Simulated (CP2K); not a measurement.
# A series of single points on AlFe

System: AlFe (Pm-3m, 2 atoms in the cell).
Method: Kohn-Sham DFT of a periodic cell, PBEsol, GTH-PBE with UZH-TZVP basis, spin-polarised (CP2K 2026.2).

The 6 runs differ only in the geometry, by an even scaling of the cell at fixed fractional positions. The structure derives from an entry of the Crystallography Open Database.

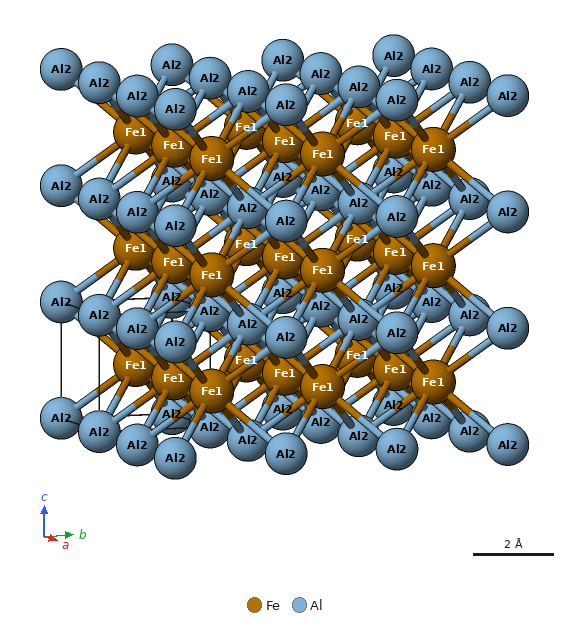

Figure 1. The structure of run 4 (ball-and-stick view of the cell of the calculation, repeated 3 × 3 × 3, seen slightly off an axis; atoms are numbered from 1 in the order of the input). An atom can appear more than once, as a periodic image.

**Input of run 4**
```
&GLOBAL
  PROJECT alfe_eos
  RUN_TYPE ENERGY_FORCE
  PRINT_LEVEL LOW
&END GLOBAL
&FORCE_EVAL
  METHOD QS
  STRESS_TENSOR ANALYTICAL
  &DFT
    BASIS_SET_FILE_NAME BASIS_MOLOPT_UZH
    POTENTIAL_FILE_NAME POTENTIAL_UZH
    UKS T
    MULTIPLICITY 4
    WFN_RESTART_FILE_NAME previous-RESTART.kp
    &MGRID
      CUTOFF 500
      REL_CUTOFF 60
      NGRIDS 5
    &END MGRID
    &QS
      METHOD GPW
      EPS_DEFAULT 1.0E-10
    &END QS
    &KPOINTS
      SCHEME MONKHORST-PACK 9 9 9
      GAMMA_CENTERED T
      SYMMETRY T
      SYMMETRY_BACKEND SPGLIB
    &END KPOINTS
    &SCF
      SCF_GUESS RESTART
      EPS_SCF 1.0E-6
      MAX_SCF 150
      ADDED_MOS 13 16
      CHOLESKY OFF
      EPS_EIGVAL 1.0E-7
      &DIAGONALIZATION ON
        ALGORITHM STANDARD
      &END DIAGONALIZATION
      &MIXING ON
        METHOD PULAY_MIXING
        ALPHA 0.4
        BETA 1.5
        NBUFFER 6
      &END MIXING
      &SMEAR ON
        METHOD FERMI_DIRAC
        ELECTRONIC_TEMPERATURE 580.23
      &END SMEAR
    &END SCF
    &XC
      &XC_FUNCTIONAL
        &PBE
          PARAMETRIZATION PBESOL
        &END PBE
      &END XC_FUNCTIONAL
    &END XC
    &PRINT
      &KPOINTS ON
      &END KPOINTS
      &MULLIKEN ON
      &END MULLIKEN
      &MO ON
        ENERGIES T
        OCCUPATION_NUMBERS T
        &EACH
          QS_SCF 0
        &END EACH
        ADD_LAST NUMERIC
      &END MO
    &END PRINT
  &END DFT
  &SUBSYS
    &CELL
      ABC 2.9292720848 2.9292720848 2.9292720848
      ALPHA_BETA_GAMMA 90.0000000000 90.0000000000 90.0000000000
      PERIODIC XYZ
    &END CELL
    &COORD
      SCALED
      Fe  0.5000000000 0.5000000000 0.5000000000
      Al  0.0000000000 0.0000000000 0.0000000000
    &END COORD
    &KIND Fe
      BASIS_SET TZVP-MOLOPT-PBE-GTH-q16
      POTENTIAL GTH-PBE-q16
      MAGNETIZATION 3.0
    &END KIND
    &KIND Al
      BASIS_SET TZVP-MOLOPT-PBE-GTH-q3
      POTENTIAL GTH-PBE-q3
    &END KIND
    &PRINT
      &ATOMIC_COORDINATES ON
      &END ATOMIC_COORDINATES
      &CELL ON
      &END CELL
    &END PRINT
  &END SUBSYS
  &PRINT
    &FORCES ON
    &END FORCES
    &STRESS_TENSOR ON
    &END STRESS_TENSOR
  &END PRINT
&END FORCE_EVAL
```

Command:
```bash
OMP_NUM_THREADS=1 cp2k.psmp -i alfe_eos.inp -o alfe_eos.out
```

Run 2 differs from it as follows:
```diff
-      ABC 2.9292720848 2.9292720848 2.9292720848
+      ABC 2.8706708545 2.8706708545 2.8706708545
```

**Results, with one run withheld**

| run | volume per atom (Å³) | free energy per atom, from the lowest run given (meV) | pressure (GPa) |
| --- | --- | --- | --- |
| 1 | 11.582 | 0.00 | 0.94 |
| 2 | 11.828 | ? | ? |
| 3 | 12.075 | 8.52 | −6.21 |
| 4 | 12.568 | 36.68 | −11.86 |
| 5 | 12.814 | 56.69 | −14.11 |
| 6 | 13.060 | 79.95 | −16.12 |

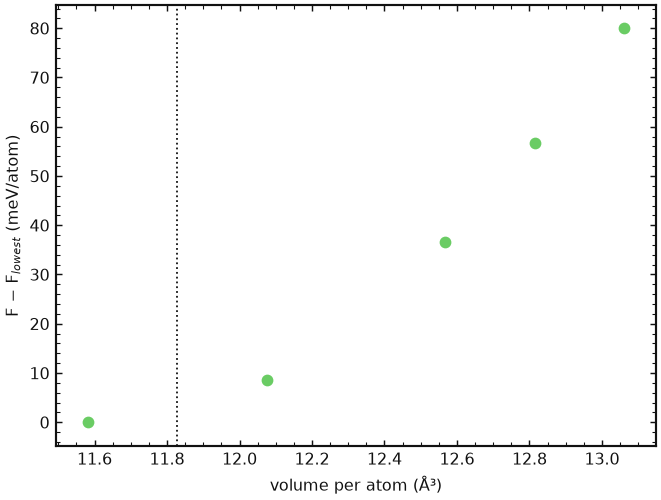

Figure 2. Free energy per atom of the runs given; the dotted line marks run 2.

What should run 2 give?

A cubic polynomial in V^(−2/3) (the Birch–Murnaghan form), fitted to the 5 runs given, misses them by at most 0.02 meV per atom. With x = V^(−2/3) − 0.18665 Å⁻², it reads F = 25.25 − 6283.2 x + 3.79e+05 x² + 1.1061e+06 x³ (meV per atom). At run 2 it gives 1.46 meV per atom, and the run itself gives 1.51. The slope of the fit gives a pressure −dF/dV of −2.84 GPa there, and the run prints −2.84 GPa. The fit has its minimum at 11.644 Å³ per atom, where V d²F/dV² gives 188 GPa: the bulk modulus at this level, since symmetry fixes the shape and the positions.

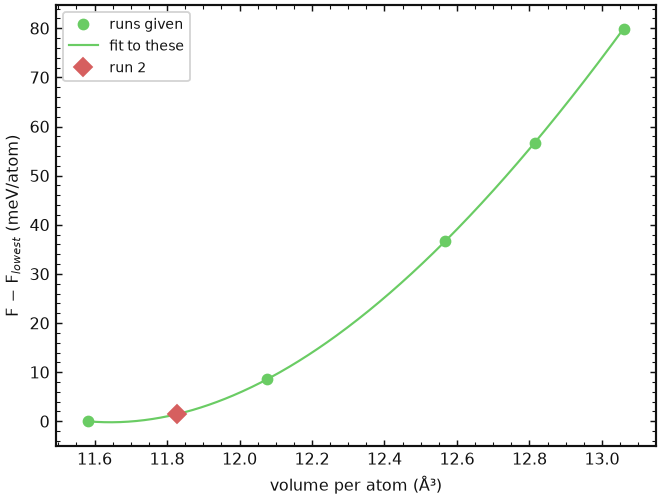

Figure 3. The fit and the withheld run.

**Some lines of the output (run 2)**
```
[...]
 CELL| Volume [angstrom^3]:                                            23.656484
 CELL_REF| Volume [angstrom^3]:                                        23.656484
                        Smear method:                                FERMI_DIRAC
  Step     Update method      Time    Convergence         Total energy    Change
  Fermi energy:                                                 0.40826681638739
  Total energy:                                              -125.51989942964275
  Total energy (extrapolated to T->0):                       -125.51957217609406
 MO| E(Fermi):            0.408267 a.u.         11.109505 eV
```

Cost: 6 timed runs behind this (PBEsol single point; inputs of 2 atoms) took 1.9 to 2.5 min of wall time each (median 2 min), on one thread of Arm Neoverse V2. The hosts were shared with other jobs.
